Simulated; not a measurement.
# H₇N₂OSiY: one molecule under many settings, part 2 of 2

Gaussian basis; the settings change from run to run. Earlier steps stand in the parts before.

### Step 6. PBE/def2-TZVPD

This run has finite nuclei.

Input file in.yaml:

```yaml
crystal:
  periodic: [false, false, false]
  atoms:
    - {symbol: N, position_ang: [0.519772, 1.978593, 1.774957]}
    - {symbol: Y, position_ang: [-0.460635, 0.560439, 0.497885]}
    - {symbol: N, position_ang: [-2.605620, 0.550198, 0.454782]}
    - {symbol: O, position_ang: [0.630664, -0.757717, -0.662580]}
    - {symbol: Si, position_ang: [1.477309, -1.791454, -1.578733]}
    - {symbol: H, position_ang: [1.516630, 2.106462, 1.903187]}
    - {symbol: H, position_ang: [0.071477, 2.661155, 2.375607]}
    - {symbol: H, position_ang: [-3.224407, 1.155055, 0.982833]}
    - {symbol: H, position_ang: [-3.206831, -0.054042, -0.092963]}
    - {symbol: H, position_ang: [0.606045, -2.871488, -2.127781]}
    - {symbol: H, position_ang: [2.564293, -2.445546, -0.793006]}
    - {symbol: H, position_ang: [2.111293, -1.091655, -2.734188]}
basis:
  gaussian: {orbitals: def2-TZVPD, nuclear_model: gaussian}
hamiltonian: {xc: {name: PBE}}
output: {forces: true}
```

Launch:

```sh
> dft run in.yaml --threads 4 --pin off --events-out ev --progress --plain --max-ram 11315MiB
```

Output, shortened:

```text
Functional definition: PBE
  name "PBE"
  cite "Perdew, Burke & Ernzerhof, Phys. Rev. Lett. 77, 3865 (1996) doi:10.1103/PhysRevLett.77.3865"
  parent pbe
[...]
1510 factors; their error is unknown
[...]
mean field -14058.96423295 eV, -516.6574060528 hartree, gradient 3.1e-5 eV, S^2 0.000000; 0 other end points of the search recorded, 0 dependent functions left out
[...]
reference -14058.96430955 eV, -516.6574088676 hartree; 27, 27 occupied and 233, 233 virtual orbitals, 1510 factors
Total energy: -14058.96430955 eV, -516.6574088676 hartree
Atom 0 at     0.519772     1.978593     1.774957 Å, force    -0.126445    -0.192974    -0.173204 eV/Å
Atom 1 at    -0.460635     0.560439     0.497885 Å, force    -0.006310     0.006751     0.006323 eV/Å
Atom 2 at    -2.605620     0.550198     0.454782 Å, force     0.288649    -0.002425     0.002928 eV/Å
Atom 3 at     0.630664    -0.757717    -0.662580 Å, force    -0.203403     0.255100     0.223601 eV/Å
Atom 4 at     1.477309    -1.791454    -1.578733 Å, force     0.223448    -0.278380    -0.243284 eV/Å
Atom 5 at     1.516630     2.106462     1.903187 Å, force     0.397249     0.058024     0.057586 eV/Å
Atom 6 at     0.071477     2.661155     2.375607 Å, force    -0.175104     0.275122     0.242032 eV/Å
Atom 7 at    -3.224407     1.155055     0.982833 Å, force    -0.252103     0.240082     0.209616 eV/Å
Atom 8 at    -3.206831    -0.054042    -0.092963 Å, force    -0.248277    -0.237526    -0.215477 eV/Å
Atom 9 at     0.606045    -2.871488    -2.127781 Å, force    -0.096072    -0.125962    -0.065488 eV/Å
Atom 10 at     2.564293    -2.445546    -0.793006 Å, force     0.125342    -0.076122     0.087344 eV/Å
Atom 11 at     2.111293    -1.091655    -2.734188 Å, force     0.073026     0.078309    -0.131978 eV/Å
Dipole moment:    -0.233123     0.281852     0.249600 e Å
```

Wall time 1.6 s (4 threads of AMD EPYC 9R45, shared host).

Largest force 0.432 eV/Å, dipole 2.13 D.

### Step 7. r2SCANh/def2-SVPD

Set apart from the defaults: multiplicity 3, atoms shaken by 0.15 Å, D4 dispersion, the search for lower states set to off.

Input file in.yaml:

```yaml
crystal:
  periodic: [false, false, false]
  atoms:
    - {symbol: N, position_ang: [0.419559, 2.076869, 1.681613]}
    - {symbol: Y, position_ang: [-0.485785, 0.682220, 0.320553]}
    - {symbol: N, position_ang: [-2.331403, 0.584290, 0.370156]}
    - {symbol: O, position_ang: [0.688354, -0.508006, -0.644750]}
    - {symbol: Si, position_ang: [1.611093, -1.673760, -1.697453]}
    - {symbol: H, position_ang: [1.730860, 1.875391, 2.068710]}
    - {symbol: H, position_ang: [0.075928, 2.806032, 2.332907]}
    - {symbol: H, position_ang: [-3.123472, 1.268892, 0.990955]}
    - {symbol: H, position_ang: [-3.483410, -0.104923, -0.006157]}
    - {symbol: H, position_ang: [0.462485, -2.994205, -2.215605]}
    - {symbol: H, position_ang: [2.615678, -2.348233, -0.734679]}
    - {symbol: H, position_ang: [1.878973, -1.347963, -2.676559]}
basis:
  gaussian: {orbitals: def2-SVPD}
magnetization: {spin_polarized: true, initial_magnetization: 2}
hamiltonian: {xc: {name: r2SCANh}, dispersion: d4}
scf: {lower_state_search: off}
output: {forces: true}
```

Same command.

Output, shortened:

```text
Functional definition: r2SCANh
  name "r2SCANh"
  cite "Bursch, Neugebauer, Ehlert & Grimme, J. Chem. Phys. 156, 134105 (2022) doi:10.1063/5.0086040"
  cite "Furness, Kaplan, Ning, Perdew & Sun, J. Phys. Chem. Lett. 11, 8208 (2020) doi:10.1021/acs.jpclett.0c02405"
  cite "Furness, Kaplan, Ning, Perdew & Sun, J. Phys. Chem. Lett. 11, 9248 (2020) doi:10.1021/acs.jpclett.0c03077"
  parent r2scan
[...]
1506 factors; their error is unknown
[...]
mean field -14043.92190432 eV, -516.1046106716 hartree, gradient 3.6e-6 eV, S^2 2.006599; 0 other end points of the search recorded, 0 dependent functions left out
[...]
reference -14043.92194004 eV, -516.1046119844 hartree; 28, 26 occupied and 149, 151 virtual orbitals, 1506 factors
Total energy: -14043.99451516 eV, -516.1072790707 hartree
Atom 0 at     0.419559     2.076869     1.681613 Å, force     2.690474     1.939088     2.620772 eV/Å
[...]
Atom 4 at     1.611093    -1.673760    -1.697453 Å, force    -8.919503    -7.461430    20.825551 eV/Å
Atom 5 at     1.730860     1.875391     2.068710 Å, force    -1.839685     0.160691    -0.545049 eV/Å
Atom 6 at     0.075928     2.806032     2.332907 Å, force     0.291844    -0.144790    -0.219108 eV/Å
Atom 7 at    -3.123472     1.268892     0.990955 Å, force     3.355627    -2.058945    -2.001541 eV/Å
Atom 8 at    -3.483410    -0.104923    -0.006157 Å, force     4.593282     2.213004     1.064388 eV/Å
Atom 9 at     0.462485    -2.994205    -2.215605 Å, force     1.686257     1.905939     0.987889 eV/Å
Atom 10 at     2.615678    -2.348233    -0.734679 Å, force    -0.378699     0.533566    -0.907074 eV/Å
Atom 11 at     1.878973    -1.347963    -2.676559 Å, force     5.770233     6.993788   -18.615283 eV/Å
Dipole moment:    -0.381514     0.357668     0.096570 e Å
Checks for a lower state left out: stability, starts, cluster_reference, orbital_swaps, neighbouring_geometries, increment
```

It took 3 s on 4 threads of AMD EPYC 9R45, shared host.

Largest force 23.852 eV/Å, dipole 2.55 D, ⟨S²⟩ 2.007.

### Step 8. rPW86-PBE/def2-SVP

Options: atoms shaken by 0.03 Å, a point charge of -1.00 e beside it, high accuracy.

Input file in.yaml:

```yaml
crystal:
  periodic: [false, false, false]
  atoms:
    - {symbol: N, position_ang: [0.576868, 1.988443, 1.798870]}
    - {symbol: Y, position_ang: [-0.478900, 0.541814, 0.568196]}
    - {symbol: N, position_ang: [-2.614084, 0.614973, 0.451618]}
    - {symbol: O, position_ang: [0.677668, -0.786965, -0.660933]}
    - {symbol: Si, position_ang: [1.441247, -1.771562, -1.659384]}
    - {symbol: H, position_ang: [1.544849, 2.105149, 1.894964]}
    - {symbol: H, position_ang: [0.080613, 2.626244, 2.338494]}
    - {symbol: H, position_ang: [-3.206382, 1.099655, 1.001177]}
    - {symbol: H, position_ang: [-3.212243, -0.054106, -0.119614]}
    - {symbol: H, position_ang: [0.584741, -2.817396, -2.154108]}
    - {symbol: H, position_ang: [2.565244, -2.444482, -0.801388]}
    - {symbol: H, position_ang: [2.104234, -1.098259, -2.774642]}
basis:
  gaussian: {orbitals: def2-SVP, point_charges: [{charge: -1.00, position_ang: [6.682, -0.514, -0.054]}]}
hamiltonian: {xc: {name: rPW86-PBE}}
accuracy: high
```

Same command.

Output:

```text
Functional definition: rPW86-PBE
  name "rPW86-PBE"
  cite "Murray, Lee & Langreth, J. Chem. Theory Comput. 5, 2754 (2009) doi:10.1021/ct900365q"
  cite "Perdew, Burke & Ernzerhof, Phys. Rev. Lett. 77, 3865 (1996) doi:10.1103/PhysRevLett.77.3865"
  parent pbe
  exchange = rpw86_x
  correlation = pbe_c
2924 factors; integrals over basis functions are off by at most 1.6e-8 eV
mean field evaluation 1: about -14049.8731 eV, gradient 1.2e2 eV
mean field evaluation 2: about -13789.6573 eV, gradient 3.0e2 eV
mean field evaluation 4: about -14075.6221 eV, gradient 4.4e1 eV
mean field evaluation 8: about -14079.4531 eV, gradient 6.2e-1 eV
mean field evaluation 16: about -14079.4490 eV, gradient 1.5e-4 eV
mean field -14079.44899133 eV, -517.4102070380 hartree, gradient 3.7e-8 eV, S^2 0.000000; 0 other end points of the search recorded, 0 dependent functions left out
reference -14079.44901249 eV, -517.4102078156 hartree; 27, 27 occupied and 99, 99 virtual orbitals, 2924 factors
Total energy: -14079.44901249 eV, -517.4102078156 hartree
```

Run time: 4 s. Hardware: 4 threads of AMD EPYC 9R45, shared host; peak memory 0.7 GiB.

### Step 9. revPBE0/ANO-RCC-VTZP

Options: coordinates scaled by 1.05, D3(BJ) with three-body dispersion, high accuracy.

Input file in.yaml:

```yaml
crystal:
  periodic: [false, false, false]
  atoms:
    - {symbol: N, position_ang: [0.545761, 2.077522, 1.863705]}
    - {symbol: Y, position_ang: [-0.483667, 0.588461, 0.522779]}
    - {symbol: N, position_ang: [-2.735901, 0.577708, 0.477521]}
    - {symbol: O, position_ang: [0.662197, -0.795603, -0.695709]}
    - {symbol: Si, position_ang: [1.551175, -1.881026, -1.657669]}
    - {symbol: H, position_ang: [1.592461, 2.211785, 1.998346]}
    - {symbol: H, position_ang: [0.075051, 2.794212, 2.494387]}
    - {symbol: H, position_ang: [-3.385627, 1.212808, 1.031975]}
    - {symbol: H, position_ang: [-3.367172, -0.056744, -0.097611]}
    - {symbol: H, position_ang: [0.636347, -3.015062, -2.234170]}
    - {symbol: H, position_ang: [2.692507, -2.567824, -0.832656]}
    - {symbol: H, position_ang: [2.216858, -1.146237, -2.870898]}
basis:
  gaussian: {orbitals: ANO-RCC-VTZP}
hamiltonian: {xc: {name: revPBE0}, dispersion: d3bjatm}
accuracy: high
```

The command is unchanged.

Output, shortened:

```text
Functional definition: revPBE0
  name "revPBE0"
  cite "Zhang & Yang, Phys. Rev. Lett. 80, 890 (1998) doi:10.1103/PhysRevLett.80.890"
  cite "Adamo & Barone, J. Chem. Phys. 110, 6158 (1999) doi:10.1063/1.478522"
  cite "Perdew, Burke & Ernzerhof, Phys. Rev. Lett. 77, 3865 (1996) doi:10.1103/PhysRevLett.77.3865"
[...]
5575 factors; integrals over basis functions are off by at most 4.5e-9 eV
[...]
mean field -105146.89215116 eV, -3864.0770154317 hartree, gradient 7.3e-8 eV, S^2 0.000000; 0 other end points of the search recorded, 0 dependent functions left out
reference -105146.89215933 eV, -3864.0770157321 hartree; 41, 41 occupied and 249, 249 virtual orbitals, 5575 factors
Total energy: -105147.32124606 eV, -3864.0927843785 hartree
Relativity: scalar
```

Run time: 54 s. Hardware: 4 threads of AMD EPYC 9R45, shared host; peak memory 3.5 GiB.

### Step 10. The runs in one table

| level | charge | multiplicity | geometry | functions | energy (eV) | time |
| --- | --- | --- | --- | --- | --- | --- |
| PBE-QIDH/def2-TZVPP | 0 | 1 | relaxed | 289 | -14072.997 | 27 s |
| PBE0/def2-mTZVP | 0 | 1 | relaxed | 138 | -14058.683 | 0.7 s |
| B97/def2-mTZVP | 0 | 1 | shaken | 138 | -14052.475 | 3.4 s |
| wB97X-V/x2c-TZVPPall | 0 | 1 | relaxed | 312 | -105148.405 | 30 s |
| PBE/def2-TZVPD | 0 | 1 | relaxed | 260 | -14058.964 | 1.6 s |
| r2SCANh/def2-SVPD | 0 | 3 | shaken | 177 | -14043.995 | 3 s |
| rPW86-PBE/def2-SVP | 0 | 1 | shaken, point charge | 126 | -14079.449 | 4 s |
| revPBE0/ANO-RCC-VTZP | 0 | 1 | scaled | 290 | -105147.321 | 54 s |

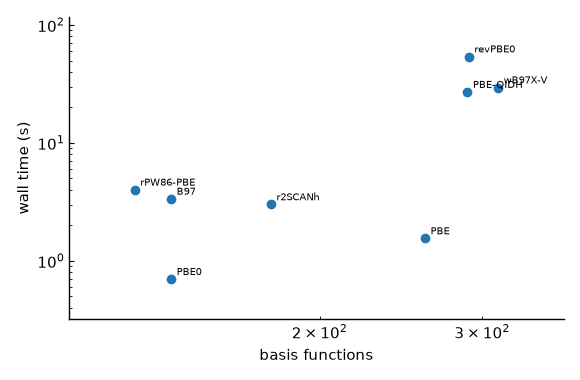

Wall time against the number of basis functions (shared host).

### Step 11. What came out

This closing draws on all 2 parts.

```
                                         quantity                       value
                                             runs                           8
                                         quickest      PBE0/def2-mTZVP, 0.7 s
                                          slowest  revPBE0/ANO-RCC-VTZP, 54 s
spread of total energies, same state and geometry                  91089.7 eV
                  dipole, same state and geometry              2.02 to 2.13 D
```

In words: Run time spans a factor of 77, from PBE0/def2-mTZVP to revPBE0/ANO-RCC-VTZP. The jobs differ in tasks and options as well as level. Total energies at one charge and spin differ by 91090 eV between levels, so only differences within one level mean anything. Some of these runs are scalar-relativistic and others not, which shifts the totals of all-electron atoms past neon by several eV an atom and more; core potentials, where a basis has them, take the core out of the total altogether. At the PBE0-D4/def2-TZVP geometry and in the same state, the sound runs without point charges leave forces up to 0.43 eV/Å (PBE/def2-TZVPD), against 57.4 eV/Å where the atoms were moved. At that geometry and state the dipole changes by 5 % between the lowest and highest value.
